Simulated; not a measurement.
## Molecular dynamics, with input and output: C₂H₃ClFN (part 1 of 2)

C₂H₃ClFN, computed with RKS PBE-d4/def2-SVP.

The geometry comes from this level: PBE0-D4/def2-TZVP. Figures and captions count atoms from 1; the log counts them from 0 in places.

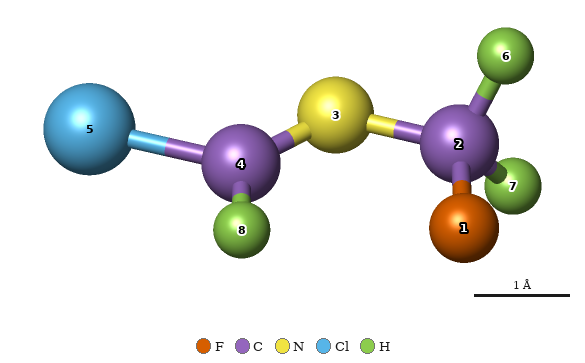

*The starting structure (ball-and-stick view, seen at a tilt; atoms are numbered from 1 in the order of the input).*

Bond lengths as drawn: C–Cl 1.72 Å, C–F 1.38 Å, C–H 1.09 Å and C–N 1.25 to 1.41 Å.

Results in brief

```json
{"quantity": "outcome", "value": "finished"}
{"quantity": "mean temperature over the second half", "value": "182 K"}
{"quantity": "trajectory", "value": "20 steps, 40 fs"}
{"quantity": "ensemble", "value": "nvt_nose_hoover"}
{"quantity": "temperature in the input", "value": "300 K"}
{"quantity": "time step", "value": "2 fs"}
{"quantity": "potential energy (last step)", "value": "−18830.9043 eV"}
{"quantity": "mean-field energy (last step)", "value": "−18830.7610 eV"}
{"quantity": "dispersion energy (last step)", "value": "−0.1433 eV"}
{"quantity": "SCF solution under orbital rotations (last step)", "value": "stable"}
{"quantity": "largest force (length of the vector) (last step)", "value": "1.667 eV/Å"}
{"quantity": "dipole moment (last step)", "value": "0.99 D"}
{"quantity": "hardware", "value": "2 threads of Arm Neoverse V1, 23 GiB of memory available, shared host"}
{"quantity": "wall time", "value": "29 s (CPU time 56 s)"}
{"quantity": "peak memory", "value": "0.12 GiB"}
```

Notes

So short a trajectory is not equilibrated. The temperature stays far from the 300 K of the thermostat over the second half: the run isn't equilibrated.

The input
```yaml
crystal:
  periodic: [false, false, false]
  atoms:
    - {symbol: F, position_ang: [0.246199, -0.859636, 1.418923]}
    - {symbol: C, position_ang: [0.959532, -0.059155, 0.543120]}
    - {symbol: N, position_ang: [0.214928, 0.417686, -0.558693]}
    - {symbol: C, position_ang: [-0.986783, 0.114922, -0.689571]}
    - {symbol: Cl, position_ang: [-1.905479, 0.690910, -2.030074]}
    - {symbol: H, position_ang: [1.334692, 0.797510, 1.110718]}
    - {symbol: H, position_ang: [1.801701, -0.648797, 0.169147]}
    - {symbol: H, position_ang: [-1.572590, -0.510539, -0.019269]}
basis:
  gaussian: {orbitals: def2-SVP}
hamiltonian: {xc: {name: PBE}, dispersion: d4}
md: {timestep: 2 fs, n_steps: 20, ensemble: nvt_nose_hoover, temperature: 300, initial_velocities: maxwell_boltzmann, seed: 979}
```

Launched with:
```bash
dft run in.yaml --threads 2 --pin off --events-out ev --progress --plain --max-ram 4352MiB
```

Output
```
Functional definition: PBE
  name "PBE"
  cite "Perdew, Burke & Ernzerhof, Phys. Rev. Lett. 77, 3865 (1996) doi:10.1103/PhysRevLett.77.3865"
  parent pbe
  parameter kappa = 0.804
  parameter beta = 0.06672455060314922
  exchange = pbe_x(kappa = kappa, mu = beta*pi^2/3)
  correlation = pbe_c(beta = beta)
1005 factors; their error is unknown
mean field evaluation 1: about -18824.1442 eV, gradient 5.3e1 eV
mean field evaluation 2: about -18801.6241 eV, gradient 1.1e2 eV
mean field evaluation 4: about -18830.5567 eV, gradient 1.3e1 eV
mean field evaluation 8: about -18830.8958 eV, gradient 2.2e-1 eV
mean field evaluation 16: about -18830.8322 eV, gradient 3.0e-4 eV
mean field -18830.83220661 eV, -692.0203195964 hartree, gradient 5.1e-6 eV, S^2 0.000000; 0 other end points of the search recorded, 0 dependent functions left out
the calculation of the forces begins
reference -18830.83223329 eV, -692.0203205769 hartree; 24, 24 occupied and 65, 65 virtual orbitals, 1005 factors
md step     0: t =     0.00 fs  T =   300.0 K  F+E_penalty+E_count = -18830.97834952 eV  E_kin = 0.232668 eV  conserved = -18830.74568152 eV  (29 SCF iters)
these checks for a lower state are left out or cut short: starts, cluster_reference, orbital_swaps, neighbouring_geometries, increment
1005 factors; their error is unknown
mean field -18830.77097242 eV, -692.0180692815 hartree, gradient 8.1e-6 eV, S^2 0.000000; 0 other end points of the search recorded, 0 dependent functions left out
[... from here on the field's lines of each further geometry are left out, up to the last ...]
md step     1: t =     2.00 fs  T =   245.4 K  F+E_penalty+E_count = -18830.91732538 eV  E_kin = 0.190290 eV  conserved = -18830.72703868 eV  (32 SCF iters, 5 dispersion substeps)
md step     2: t =     4.00 fs  T =   222.7 K  F+E_penalty+E_count = -18830.91126235 eV  E_kin = 0.172716 eV  conserved = -18830.73857738 eV  (32 SCF iters, 5 dispersion substeps)
md step     3: t =     6.00 fs  T =   179.6 K  F+E_penalty+E_count = -18830.87094390 eV  E_kin = 0.139270 eV  conserved = -18830.73176107 eV  (31 SCF iters, 5 dispersion substeps)
md step     4: t =     8.00 fs  T =   168.2 K  F+E_penalty+E_count = -18830.86173400 eV  E_kin = 0.130460 eV  conserved = -18830.73145220 eV  (32 SCF iters, 5 dispersion substeps)
md step     5: t =    10.00 fs  T =   195.3 K  F+E_penalty+E_count = -18830.89103790 eV  E_kin = 0.151449 eV  conserved = -18830.73991113 eV  (31 SCF iters, 5 dispersion substeps)
md step     6: t =    12.00 fs  T =   191.8 K  F+E_penalty+E_count = -18830.87652471 eV  E_kin = 0.148746 eV  conserved = -18830.72829696 eV  (32 SCF iters, 5 dispersion substeps)
md step     7: t =    14.00 fs  T =   204.2 K  F+E_penalty+E_count = -18830.89909782 eV  E_kin = 0.158403 eV  conserved = -18830.74145931 eV  (31 SCF iters, 5 dispersion substeps)
md step     8: t =    16.00 fs  T =   163.6 K  F+E_penalty+E_count = -18830.85656890 eV  E_kin = 0.126883 eV  conserved = -18830.73071590 eV  (32 SCF iters, 5 dispersion substeps)
md step     9: t =    18.00 fs  T =   156.3 K  F+E_penalty+E_count = -18830.85309825 eV  E_kin = 0.121188 eV  conserved = -18830.73321751 eV  (32 SCF iters, 5 dispersion substeps)
md step    10: t =    20.00 fs  T =   180.1 K  F+E_penalty+E_count = -18830.87603003 eV  E_kin = 0.139715 eV  conserved = -18830.73796441 eV  (32 SCF iters, 5 dispersion substeps)
md step    11: t =    22.00 fs  T =   181.5 K  F+E_penalty+E_count = -18830.86648925 eV  E_kin = 0.140764 eV  conserved = -18830.72778832 eV  (32 SCF iters, 5 dispersion substeps)
md step    12: t =    24.00 fs  T =   218.1 K  F+E_penalty+E_count = -18830.91063233 eV  E_kin = 0.169152 eV  conserved = -18830.74405152 eV  (32 SCF iters, 5 dispersion substeps)
md step    13: t =    26.00 fs  T =   181.2 K  F+E_penalty+E_count = -18830.86869454 eV  E_kin = 0.140545 eV  conserved = -18830.73126573 eV  (32 SCF iters, 5 dispersion substeps)
md step    14: t =    28.00 fs  T =   163.1 K  F+E_penalty+E_count = -18830.85618455 eV  E_kin = 0.126467 eV  conserved = -18830.73334842 eV  (32 SCF iters, 5 dispersion substeps)
md step    15: t =    30.00 fs  T =   170.8 K  F+E_penalty+E_count = -18830.86681329 eV  E_kin = 0.132489 eV  conserved = -18830.73850378 eV  (31 SCF iters, 5 dispersion substeps)
md step    16: t =    32.00 fs  T =   143.7 K  F+E_penalty+E_count = -18830.83491021 eV  E_kin = 0.111473 eV  conserved = -18830.72818008 eV  (32 SCF iters, 5 dispersion substeps)
md step    17: t =    34.00 fs  T =   190.6 K  F+E_penalty+E_count = -18830.88568990 eV  E_kin = 0.147828 eV  conserved = -18830.74325905 eV  (31 SCF iters, 5 dispersion substeps)
md step    18: t =    36.00 fs  T =   183.1 K  F+E_penalty+E_count = -18830.87004552 eV  E_kin = 0.141968 eV  conserved = -18830.73425523 eV  (29 SCF iters, 5 dispersion substeps)
md step    19: t =    38.00 fs  T =   171.5 K  F+E_penalty+E_count = -18830.85632803 eV  E_kin = 0.132997 eV  conserved = -18830.73029676 eV  (32 SCF iters, 5 dispersion substeps)
the calculation of the forces begins
reference -18830.76101740 eV, -692.0177034411 hartree; 24, 24 occupied and 65, 65 virtual orbitals, 1005 factors
1005 factors; their error is unknown
mean field evaluation 192: about -18830.8229 eV, gradient 7.7e-2 eV
mean field -18830.76099048 eV, -692.0177024519 hartree, gradient 2.0e-5 eV, S^2 0.000000; 1 other end points of the search recorded, 0 dependent functions left out
the calculation of the forces begins
reference -18830.76101740 eV, -692.0177034411 hartree; 24, 24 occupied and 65, 65 virtual orbitals, 1005 factors
md step    20: t =    40.00 fs  T =   218.7 K  F+E_penalty+E_count = -18830.90425171 eV  E_kin = 0.169594 eV  conserved = -18830.74254777 eV  (30 SCF iters, 5 dispersion substeps)
```

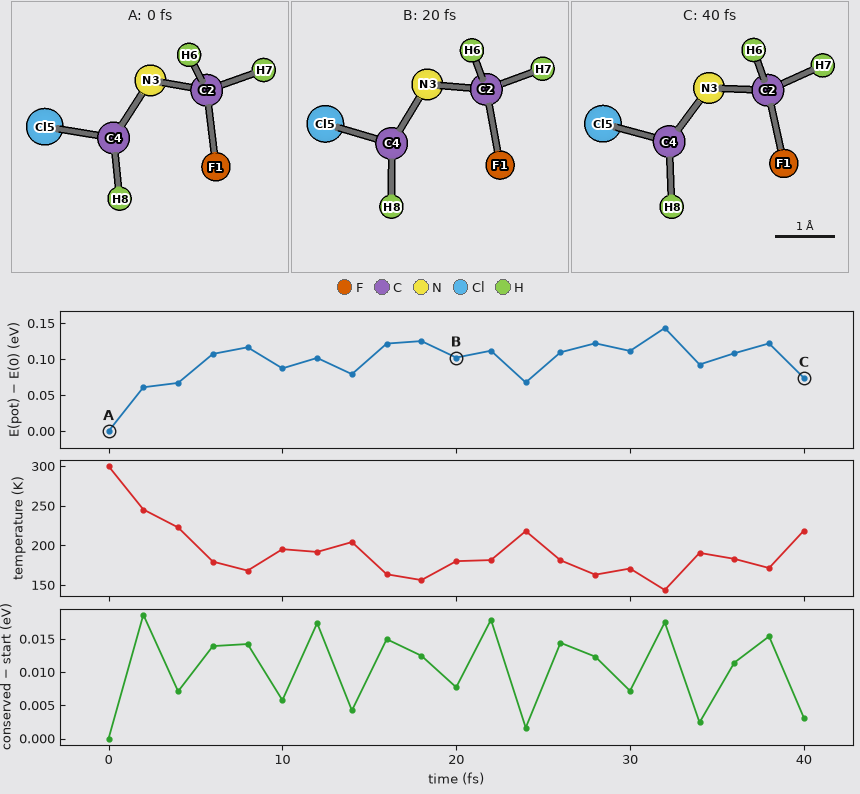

*Frames of the molecular dynamics (ball-and-stick, seen at a tilt) above the curves, on which the letters mark them.*

The trajectory kept here has 21 frames over 40 fs. The temperature starts at 300 K, ranges from 144 to 300 K and averages 182 K over the second half. The potential energy ends 0.074 eV above its first value. The conserved quantity stays within 0.019 eV. After an unweighted best fit of the last frame on the first, the root-mean-square displacement is 0.13 Å, and H8 has moved furthest (0.21 Å).

```
Total energy: -18830.90427862 eV, -692.0229681940 hartree
Atom 0 at     0.393378    -0.885719     1.516554 Å, force    -0.126703    -0.127116     0.064514 eV/Å
Atom 1 at     0.968834    -0.080411     0.541849 Å, force    -0.147373    -0.521000     0.024550 eV/Å
Atom 2 at     0.115883     0.366519    -0.466429 Å, force     0.946232     0.549605    -0.451784 eV/Å
Atom 3 at    -1.086794     0.134022    -0.669726 Å, force    -1.373942    -0.934675     0.130983 eV/Å
Atom 4 at    -1.911953     0.725993    -2.119257 Å, force     0.086986     0.042277     0.238559 eV/Å
Atom 5 at     1.438521     0.769570     1.028876 Å, force     0.136761     0.900079     0.521377 eV/Å
Atom 6 at     1.824649    -0.617745     0.088232 Å, force    -0.001855    -0.378915    -0.265849 eV/Å
Atom 7 at    -1.788506    -0.519167    -0.063597 Å, force     0.479894     0.469744    -0.262350 eV/Å
Dipole moment:     0.152501    -0.045825     0.129574 e Å
```

Trajectory as extended XYZ (Å, eV, eV/Å), 21 frames, from step=0 to step=20
```
8
Properties=species:S:1:pos:R:3:forces:R:3 step=0 time_fs=0.0 energy=-18830.97835 temperature=300.0
F     0.2462   -0.8596    1.4189   -0.2231  -0.2801   0.3195
C     0.9595   -0.0592    0.5431   -0.4749  -0.1087  -0.0686
N     0.2149    0.4177   -0.5587    1.2529   0.3867   0.0275
C    -0.9868    0.1149   -0.6896   -0.6942  -0.0107  -0.3280
Cl   -1.9055    0.6909   -2.0301   -0.3650   0.1573  -0.4227
H     1.3347    0.7975    1.1107    0.3093   0.5312   0.2782
H     1.8017   -0.6488    0.1691    0.5682  -0.2705  -0.2436
H    -1.5726   -0.5105   -0.0193   -0.3730  -0.4053   0.4377
8
Properties=species:S:1:pos:R:3:forces:R:3 step=1 time_fs=2.0 energy=-18830.91732 temperature=245.4
F     0.2533   -0.8599    1.4242   -0.1607  -0.3154   0.1983
C     0.9560   -0.0612    0.5349    0.3227   0.4996   0.3293
N     0.2030    0.4139   -0.5579    1.2948   0.5570   0.0261
C    -1.0017    0.1154   -0.6794    0.2180   0.6297  -1.1831
Cl   -1.8997    0.6928   -2.0330   -0.4737   0.0880  -0.2893
H     1.3205    0.8356    1.1289    0.0641  -0.5189  -0.4458
H     1.8073   -0.6587    0.1226    0.0329   0.1850   0.2093
H    -1.5174   -0.5282   -0.0224   -1.2982  -1.1250   1.1551
8
Properties=species:S:1:pos:R:3:forces:R:3 step=2 time_fs=4.0 energy=-18830.91126 temperature=222.7
F     0.2602   -0.8607    1.4299   -0.0544  -0.2929   0.0642
C     0.9536   -0.0617    0.5277    0.7434   0.5463   0.4060
N     0.1945    0.4116   -0.5570    0.9585   0.5981  -0.0106
C    -1.0159    0.1180   -0.6730   -0.2300  -0.5957  -0.0340
Cl   -1.8944    0.6947   -2.0362   -0.5640   0.0388  -0.1955
H     1.3088    0.8538    1.1300    0.0427  -0.8864  -0.6746
H     1.8141   -0.6615    0.0841   -0.3548   0.4597   0.5534
H    -1.5120   -0.5889    0.0186   -0.5414   0.1322  -0.1088
8
Properties=species:S:1:pos:R:3:forces:R:3 step=3 time_fs=6.0 energy=-18830.87094 temperature=179.6
F     0.2669   -0.8622    1.4357    0.0434  -0.2426  -0.0475
C     0.9535   -0.0604    0.5218    0.3754   0.1205   0.2362
N     0.1888    0.4110   -0.5562    0.2545   0.4844  -0.0754
C    -1.0308    0.1186   -0.6667   -0.1744  -1.4553   0.8147
Cl   -1.8897    0.6967   -2.0396   -0.6347   0.0007  -0.1288
H     1.2988    0.8381    1.1053    0.2775  -0.3587  -0.2801
H     1.8074   -0.6467    0.0668   -0.2030   0.2842   0.5377
H    -1.5273   -0.6446    0.0556    0.0614   1.1669  -1.0568
8
Properties=species:S:1:pos:R:3:forces:R:3 step=4 time_fs=8.0 energy=-18830.86173 temperature=168.2
F     0.2737   -0.8642    1.4414    0.1157  -0.1594  -0.1432
C     0.9546   -0.0587    0.5167   -0.5558  -0.4866   0.0041
N     0.1837    0.4118   -0.5556   -0.4943   0.2736  -0.0931
C    -1.0464    0.1146   -0.6578    0.5743  -1.1855   0.6101
Cl   -1.8857    0.6987   -2.0432   -0.6761  -0.0391  -0.0567
H     1.2993    0.8086    1.0699    0.6147   0.6843   0.4571
H     1.7928   -0.6210    0.0700    0.3707  -0.2351   0.1906
H    -1.5402   -0.6556    0.0520    0.0509   1.1478  -0.9688
```
